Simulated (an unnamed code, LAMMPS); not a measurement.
# A frame of liquid aqueous FeCl2 from 298 K (168 atoms): geometry optimisation

Aim: bring a frame of liquid aqueous FeCl2 from 298 K (168 atoms) to a nearby minimum of the energy and see what moves.

Main program and level: unnamed code; Kohn-Sham DFT, PBE, PAW (set soft_2), plane waves.

## 1. Set-up

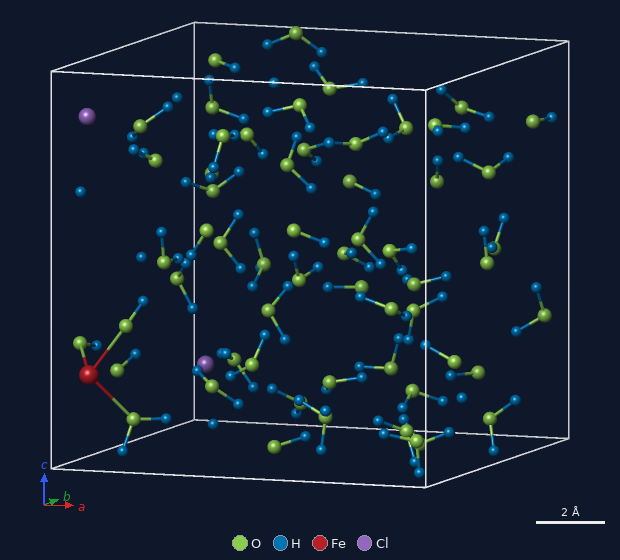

The cell as given, slightly off an axis (oxygen green, hydrogen blue, iron red, chlorine purple). Bonds to atoms that aren't drawn are left out. Some periodic images of atoms are drawn too.

The cell holds 168 atoms: 55 O, 110 H, 1 Fe and 2 Cl. Cell: a = 11.886 Å, b = 11.886 Å, c = 11.886 Å, α = 90.0°, β = 90.0°, γ = 90.0°. 55 H2O, 1 Fe2+, 2 Cl- placed at random, at 1.1 g/cm³; overlaps pushed apart, then 10 ps at 398 K with divalent ions of Li, Roberts, Chakravorty and Merz (J. Chem. Theory Comput. 9, 2733 (2013)); Joung-Cheatham ions (J. Phys. Chem. B 112, 9020 (2008)); SPC/E water (Berendsen, Grigera and Straatsma, J. Phys. Chem. 91, 6269 (1987)). Snapshot after 20 ps at 298 K and fixed volume.

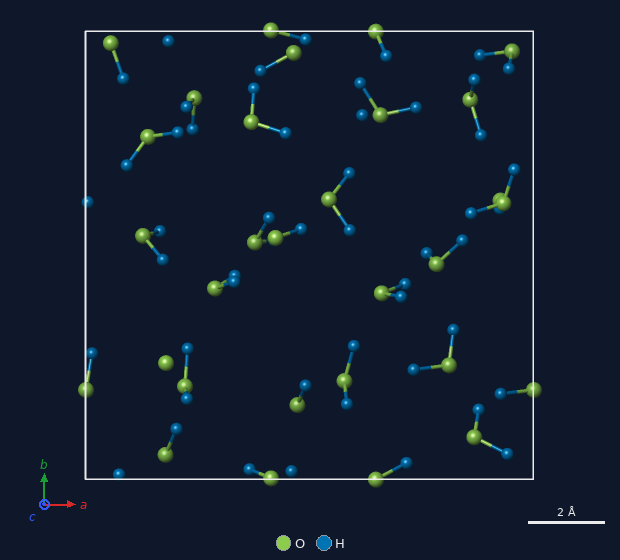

A slice 6 Å thick through the middle of the cell. Bonds to atoms that aren't drawn are left out.

Before any run, some limits are plain. The network of contacts between molecules at the start is that of the classical potential that made the cell. The functional has no dispersion term, which matters for the binding between molecules or layers. The density was typed from a rule of thumb and may lie off the real one at this temperature. Without a Hubbard term or exact exchange, open shells on Fe are likely too delocalised. Sampling is at Γ alone, for a cell whose shortest periodic width is 12 Å.

## 2. Single point at the start

A single point comes first, to see the forces before anything moves.

File input.yaml:

```yaml
crystal:
  lattice:
    - [11.8865, 0.0, 0.0]
    - [0.0, 11.8865, 0.0]
    - [0.0, 0.0, 11.8865]
  atoms:
    - { symbol: O, position: [0.93317, 0.61613, 0.7137] }
    - { symbol: H, position: [0.95758, 0.69107, 0.74312] }
    - { symbol: H, position: [0.86131, 0.59338, 0.75106] }
    - { symbol: O, position: [0.24308, 0.85069, 0.42111] }
    [... 158 atom lines left out ...]
    - { symbol: O, position: [0.28927, 0.42586, 0.52956] }
    - { symbol: H, position: [0.33363, 0.45365, 0.46369] }
    - { symbol: H, position: [0.33214, 0.44055, 0.60044] }
    - { symbol: Fe, position: [0.07819, 0.06035, 0.23226], spin: 4.0 }
    - { symbol: Cl, position: [0.07673, 0.05133, 0.88373] }
    - { symbol: Cl, position: [0.15743, 0.66682, 0.18844] }
magnetization:
  spin_polarized: true
kpoints:
  mp_grid: { grid: [1, 1, 1] }
hamiltonian:
  xc: pbe
scf:
  occupations: { method: fermi_dirac, width: 0.025 }
  lower_state_search: "off"
output:
  forces: true
  stress: true
  populations: true
  dos:
    method: { smearing: { sigma: 0.08 } }
    de: 0.1
    projected: { site_lists: { Cl: [Cl], Fe: [Fe], H: [H], O: [O] } }
  eigenvalues: true
```

On the command line:

```
> dft run input.yaml --threads 4 --pin off --max-ram 8192MiB --backend cpu --events-out ev --progress --plain --runs-dir out
```

The job ended after 81 s (4 threads of Arm Neoverse V2, shared host; peak memory 3.7 GiB).

Read from the output:

```
free energy                                      : -39618.5751 eV
free energy per atom                             : -235.8249 eV/atom
SCF cycles                                       : 27
pressure                                         : -1.319 GPa
r.m.s. force component                           : 0.5096 eV/Å
longest force                                    : 1.691 eV/Å
Fermi energy                                     : 2.057 eV
gap (highest filled to lowest empty level) : 0.1875 eV
levels partly filled by over 2 per cent          : 1
total moment                                     : 4.034 μB
absolute moment                                  : 4.1 μB
spilling of the projection                       : 0.0104
```

The r.m.s. force component of 0.51 eV/Å and the pressure of -1.3 GPa set the starting point.

Neighbours are counted within 1.21 Å (H-O), 2.58 Å (O-Fe).

Length of the force by element and coordination:

```csv
element,coordination,atoms,mean length of the force (eV/Å),spread,least,most
Cl,all,2,0.489,0.0418,0.447,0.531
Fe,all,1,1.18,0,1.18,1.18
H,all,110,0.890,0.308,0.199,1.55
O,all,55,0.680,0.328,0.138,1.69
O,2,49,0.612,0.245,0.138,1.05
O,3,6,1.24,0.378,0.520,1.69
```

## 3. Relaxation

With the cell held, the atoms are moved downhill towards a nearby minimum.

input.yaml, the sections that differ from step 2:

```yaml
output:
  forces: true
relax:
  f_tol: 0.03
  max_steps: 130
# crystal, magnetization, kpoints, hamiltonian, scf: as in step 2
```

It took 18 min on 4 threads; peak memory 3.6 GiB; 69 min of CPU time.

Step by step (22 of 38):

```csv
step,energy less that of the first step (eV),largest force component (eV/Å)
1,0.0000,1.4419
3,-5.6743,1.4717
5,-7.3959,0.8681
6,-7.7668,0.2694
8,-8.0675,0.4837
10,-8.3228,0.5230
12,-8.5586,1.0198
13,-8.6668,0.8751
15,-8.8115,0.2806
17,-8.8840,0.1964
19,-8.9496,0.2029
20,-8.9713,0.4161
22,-8.9924,0.1501
24,-9.0107,0.1418
26,-9.0161,0.0790
27,-9.0138,0.2025
29,-9.0267,0.1974
31,-9.0352,0.2044
33,-9.0395,0.0554
34,-9.0404,0.0392
36,-9.0421,0.0327
38,-9.0430,0.0244
```

Relaxation step 27 was tried and not accepted.

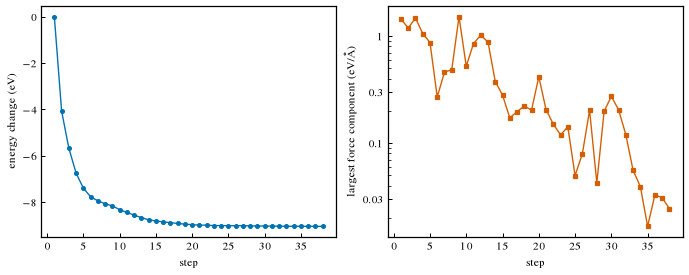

Energy and largest force along the relaxation.

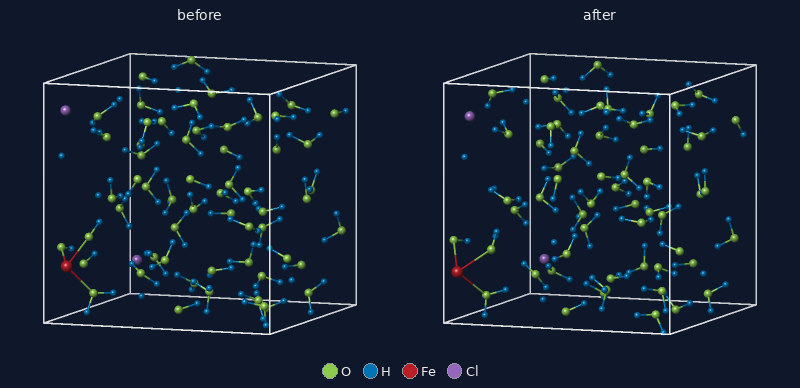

Before and after, at one scale. Bonds to atoms that aren't drawn are left out.

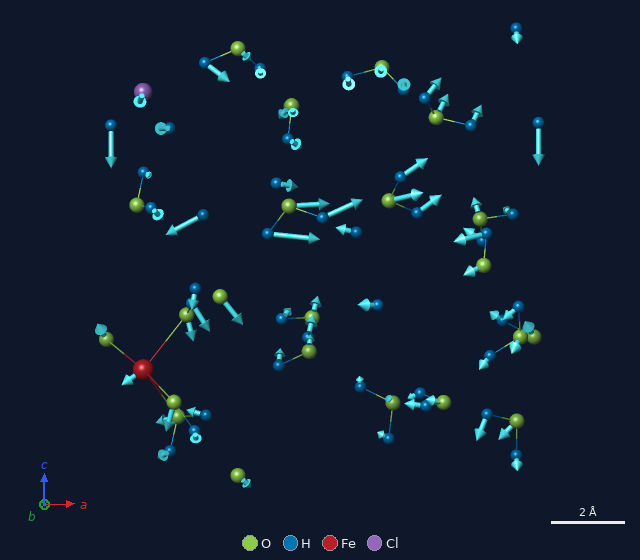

Displacements in the relaxation, scaled; the longest in the cell stands for 1.46 Å. Drawn is a slice 4 Å thick, seen along the normal of the ac plane. Bonds to atoms that aren't drawn are left out.

The atoms that moved most (Å):

```csv
atom,dx,dy,dz,length
H108,1.420,-0.315,-0.134,1.461
O37,-0.552,0.726,1.019,1.368
H86,0.900,0.276,-0.898,1.301
O91,0.861,-0.939,0.131,1.281
H93,0.905,-0.893,0.036,1.271
O118,0.434,1.171,0.221,1.268
H135,-0.178,-0.727,-0.935,1.197
H107,1.083,0.005,0.486,1.187
```

The relaxation changed the energy by -53.8 meV/atom, and atoms moved by 0.72 Å r.m.s., 1.5 Å at most.

## 4. Local order after relaxation

Bonds before and after, by the cutoffs listed below:

```csv
pair,bonds before,bonds after,mean before (Å),mean after (Å),spread before (Å),spread after (Å)
H-O,110,110,1.000,0.992,0.000,0.009
O-Fe,6,6,2.047,2.143,0.075,0.040
```

Density 1.10 g/cm³, 9.997 Å³ an atom.

Pair distribution functions g(r), in bins of 0.2 Å:

```csv
r (Å),total,H-H,H-O,H-Cl,H-Fe,O-O,O-Cl
0.90,4.68,0.00,10.90,0.00,0.00,0.00,0.00
1.10,0.72,0.00,1.68,0.00,0.00,0.00,0.00
1.30,0.00,0.00,0.00,0.00,0.00,0.00,0.00
1.50,0.83,1.89,0.04,0.00,0.00,0.00,0.00
1.70,1.12,0.54,2.08,0.00,0.00,0.00,0.00
1.90,0.51,0.06,1.13,0.00,0.00,0.00,0.00
2.10,0.64,1.13,0.07,4.68,0.00,0.00,0.00
2.30,0.88,1.94,0.02,1.72,0.00,0.00,0.00
2.50,0.43,0.96,0.00,0.52,0.00,0.07,0.00
2.70,0.78,0.50,0.12,0.00,8.93,4.11,0.00
2.90,0.74,0.57,0.74,0.00,0.71,1.66,0.00
3.10,1.13,0.72,1.74,0.00,0.00,0.36,5.01
3.30,1.02,0.73,1.50,0.82,0.00,0.36,1.65
3.50,1.17,1.06,1.37,2.71,0.00,0.75,0.00
3.70,1.21,1.35,1.21,1.32,0.00,0.74,1.34
3.90,1.17,1.35,1.08,0.80,0.83,0.95,0.40
4.10,0.91,0.91,0.89,0.54,1.09,1.05,1.09
4.30,1.02,1.14,0.79,1.47,0.66,1.37,1.32
4.50,1.01,1.03,0.86,0.90,0.30,1.53,1.48
4.70,1.03,1.02,0.96,0.98,1.12,1.36,1.39
4.90,1.04,0.97,1.13,0.89,2.27,0.92,0.76
5.10,0.97,0.90,1.15,0.93,0.48,0.63,0.47
5.30,1.00,0.99,1.00,1.30,2.17,0.86,1.09
5.50,0.93,0.95,0.96,0.30,0.80,0.77,0.80
5.70,1.06,1.09,1.04,1.40,0.55,0.98,1.85
```

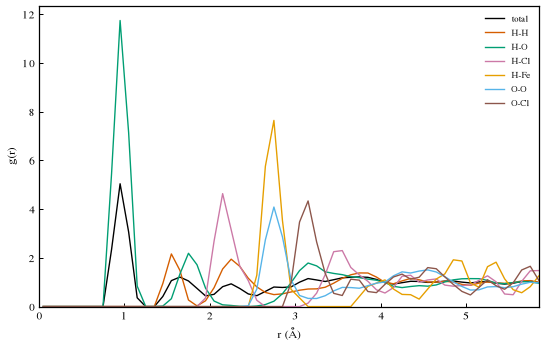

Pair distribution functions, lightly smoothed.

Bonds by pair of elements; cutoffs follow the first minimum of g(r), held within bounds set by covalent radii, and pairs that aren't listed don't count as bonded:

```csv
pair A-B,cutoff (Å),bonds,mean length (Å),spread (Å),shortest (Å),B about A,A about B
H-O,1.21,110,0.992,0.009,0.97,1,2
O-Fe,2.62,6,2.14,0.04,2.08,0.109,6
```

How many atoms have how many bonded neighbours:

```csv
element,mean,0,1,2,3,6
Cl,0,2,0,0,0,0
Fe,6,0,0,0,0,1
H,1,0,110,0,0,0
O,2.11,0,0,49,6,0
```

Bond angles (no mean is given where the spread exceeds 20°):

```csv
angle,count,mean (°),spread (°)
H-O-H,55,106,2.4
O-Fe-O,15,-,-
Fe-O-H,12,119,6.5
```

Hydrogen bonds between water molecules (O–O under 3.5 Å, H–O···O angle under 30°):

```csv
hydrogen bonds to other water,molecules
0,0
1,3
2,5
3,10
4,34
5,3
```

First shells of the ions:

```csv
ion,count,shell,mean number
Cl,2,H within 2.9 A,5.5
```

Bond length by coordination (bonds to H left out):

```csv
element,coordination,atoms,mean bond length (Å)
O,3,6,2.14
```

By these cutoffs all Fe atoms have 6, all H atoms have 1 and 89 % of O atoms have 2 bonded neighbours. The H-O-H angle averages 106° with a spread of 2°. The 55 water molecules hold 3.53 hydrogen bonds each to other water on average, with a mean O–O distance of 2.77 Å. Ion shells in this frame: Cl 5.5 (H within 2.9 Å).

## 5. Single point at the relaxed geometry

The electronic structure is read at the final geometry, in a run of its own.

File input.yaml:

```yaml
crystal:
  lattice:
    - [11.8865, 0.0, 0.0]
    - [0.0, 11.8865, 0.0]
    - [0.0, 0.0, 11.8865]
  atoms:
    - { symbol: O, position: [0.90281, 0.62408, 0.74388] }
    - { symbol: H, position: [0.92356, 0.70469, 0.75947] }
    - { symbol: H, position: [0.8229, 0.6147, 0.76705] }
    - { symbol: O, position: [0.29059, 0.84968, 0.36168] }
    [... 158 atom lines left out ...]
    - { symbol: O, position: [0.26767, 0.41261, 0.48526] }
    - { symbol: H, position: [0.33379, 0.42374, 0.43323] }
    - { symbol: H, position: [0.29269, 0.44134, 0.55864] }
    - { symbol: Fe, position: [0.0418, 0.04747, 0.2087], spin: 4.0 }
    - { symbol: Cl, position: [0.07218, 0.11264, 0.85169] }
    - { symbol: Cl, position: [0.1855, 0.68063, 0.19182] }
magnetization:
  spin_polarized: true
kpoints:
  mp_grid: { grid: [1, 1, 1] }
hamiltonian:
  xc: pbe
scf:
  occupations: { method: fermi_dirac, width: 0.025 }
  lower_state_search: "off"
output:
  forces: true
  stress: true
  populations: true
  dos:
    method: { smearing: { sigma: 0.08 } }
    de: 0.1
    projected: { site_lists: { Cl: [Cl], Fe: [Fe], H: [H], O: [O] } }
  eigenvalues: true
  write_density: true
  write_potential: true
  volumetric_format: npy
  elf: true
```

The job ended after 88 s (4 threads; peak memory 3.7 GiB; 5.8 min of CPU time).

The program notes that the exchange-correlation potential is rough where the density is thin.

Read from the output:

- free energy: -39627.6181 eV
- free energy per atom: -235.8787 eV/atom
- SCF cycles: 21
- pressure: 0.2963 GPa
- r.m.s. force component: 0.00317 eV/Å
- longest force: 0.03508 eV/Å
- Fermi energy: 1.72 eV
- gap (highest filled to lowest empty level): 0.4849 eV
- total moment: 4 μB
- absolute moment: 4.061 μB
- spilling of the projection: 0.01033

Löwdin charges by element and coordination (they lack the spilled electrons, 0.029 e an atom on average):

```csv
element,coordination,atoms,mean charge (e),spread,least,most
Cl,all,2,-0.538,0.0125,-0.551,-0.526
Fe,all,1,1.27,0,1.27,1.27
H,all,110,0.386,0.0087,0.358,0.415
O,all,55,-0.688,0.0145,-0.731,-0.663
O,2,49,-0.684,0.0106,-0.718,-0.663
O,3,6,-0.716,0.0114,-0.731,-0.702
```

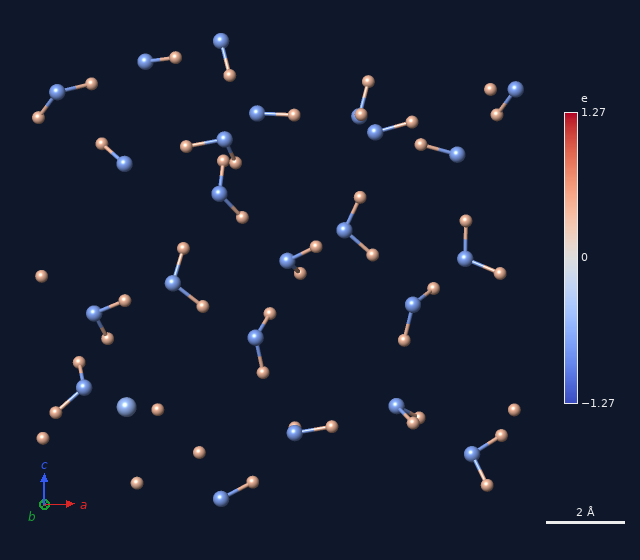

Atoms coloured by Löwdin charge. Drawn is a slice 4 Å thick, seen along the normal of the ac plane. Bonds to atoms that aren't drawn are left out.

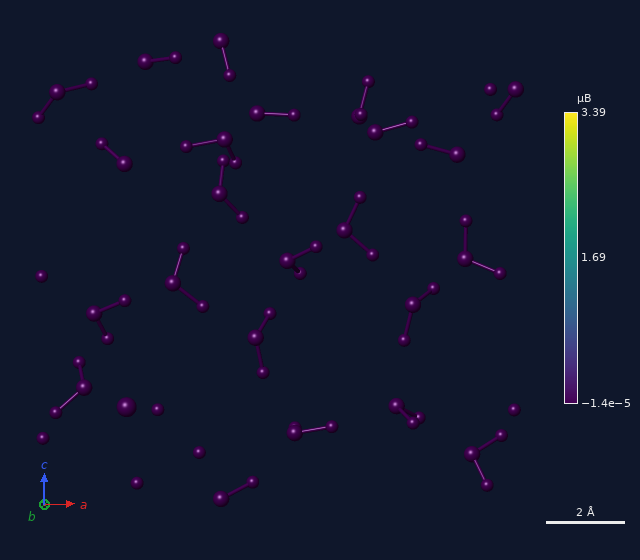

Atoms coloured by their magnetic moment. Drawn is a slice 4 Å thick, seen along the normal of the ac plane. Bonds to atoms that aren't drawn are left out.

Magnetic moments by element and coordination:

```csv
element,coordination,atoms,mean moment (μB),spread,least,most
Cl,all,2,6.0e-4,0,6.0e-4,6.0e-4
Fe,all,1,3.39,0,3.39,3.39
H,all,110,1.0e-4,3.0e-4,0,0.0016
O,all,55,0.002,0.0055,0,0.02
O,2,49,1.0e-4,1.0e-4,0,4.0e-4
O,3,6,0.0175,0.0017,0.0146,0.02
```

Density of states as counts of states in windows of 1 eV (from the Fermi level), total and the larger projections:

```csv
from (eV),to (eV),total up,total down,O p,H s,O s
-10,-9,10.7,10.9,15.2,6.1,0.0
-9,-8,8.0,7.6,11.6,1.8,1.5
-8,-7,21.3,21.1,33.1,3.8,4.3
-7,-6,21.9,22.5,37.5,2.2,3.8
-6,-5,19.7,18.5,35.6,0.4,0.6
-5,-4,43.4,44.6,79.1,0.5,0.1
-4,-3,3.8,1.9,1.2,0.1,0.0
-3,-2,1.8,0.0,0.3,0.0,0.0
-2,-1,1.2,0.0,0.3,0.0,0.0
-1,0,0.0,1.0,0.0,0.0,0.0
0,1,1.0,3.0,0.1,1.3,0.5
1,2,0.1,1.7,0.1,0.2,0.1
2,3,6.0,6.4,0.9,6.7,2.1
3,4,12.0,12.0,1.7,11.5,3.0
4,5,11.9,11.9,1.6,8.8,2.0
```

The curve was stored every 0.10 eV, coarse against its broadening of 0.08 eV, so these counts are rough.

Between -26 and -10 eV lie 202 more states.

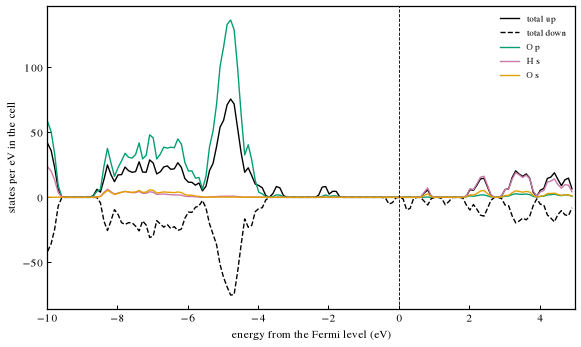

Total and projected density of states, with the broadening of the input. Down spins are drawn downwards.

The levels nearest the highest filled one (over half full), pooled over k-points and spins:

```csv
level less the highest filled one (eV),occupation
-3.26,1
-3.15,1
-1.93,1
-1.83,1
-1.59,1
0,1
0.485,0
0.527,0
1.03,0
1.04,0
1.59,0
2.20,0
```

Mean Löwdin charges: Cl -0.54, Fe +1.27, H +0.39, O -0.69 e (they miss 1.0 % of the electrons, so they add up to more than the cell's charge). The cell holds a total moment of 4.00 μB.

## 6. Results

```yaml
energy_change_in_the_relaxation: -53.83 meV/atom
r_m_s_displacement: 0.72 Å
largest_displacement: 1.461 Å
free_energy_per_atom: -235.8787 eV/atom
pressure: 0.2963 GPa
r_m_s_force_component: 0.00317 eV/Å
spacing_of_highest_filled_and_lowest_empty_level: 0.4849 eV
wall_time_of_the_3_dft_runs: 20 min
```

Relaxation lowers the energy by 53.8 meV/atom and moves atoms by 0.72 Å r.m.s.; the r.m.s. force component goes from 0.51 to 0.0032 eV/Å, the pressure goes from -1.3 to 0.30 GPa, and the gap from 0.188 to 0.485 eV. By the final cutoffs no bond was broken or made. First to last step the energy falls by 9.043 eV; the largest move, 1.46 Å, is that of H108. The O-Fe bonds change most in mean length: from 2.047 Å (spread 0.075) to 2.143 Å (spread 0.040). Counting bonds as in the table, all Fe atoms have 6, all H atoms have 1 and 89 % of O atoms have 2 bonded neighbours. The 55 water molecules hold 3.53 hydrogen bonds each to other water on average, with a mean O–O distance of 2.77 Å. Between filled and empty levels lie 0.485 eV (at Γ alone); a semilocal functional tends to put such gaps too low. In a disordered cell it changes from sample to sample and from frame to frame. The cell holds a total moment of 4.00 μB.

**Limits.** In the spin-polarised runs the search for a state of lower energy was switched off. The network of contacts between molecules at the start is that of the classical potential that made the cell; in DFT atoms moved by 0.72 Å r.m.s. The run was spin polarised, started with a moment on one atom, ending at 4.0 μB in the cell; that starting order needn't be the real material's, and it bears on forces, charges and levels. With open d shells in the cell, the gap can be one between d levels of these ions, not the gap of the host.

[Logs are printed without paths, hosts, clocks, repeated set-up lines and the standing remarks that a program may print on its own settings, such as how far it seeks lower states.]

[Hosts, paths, dates, database ids (printed as entryN), source tags and the programs' standing remarks are cut or masked in the printed files.]
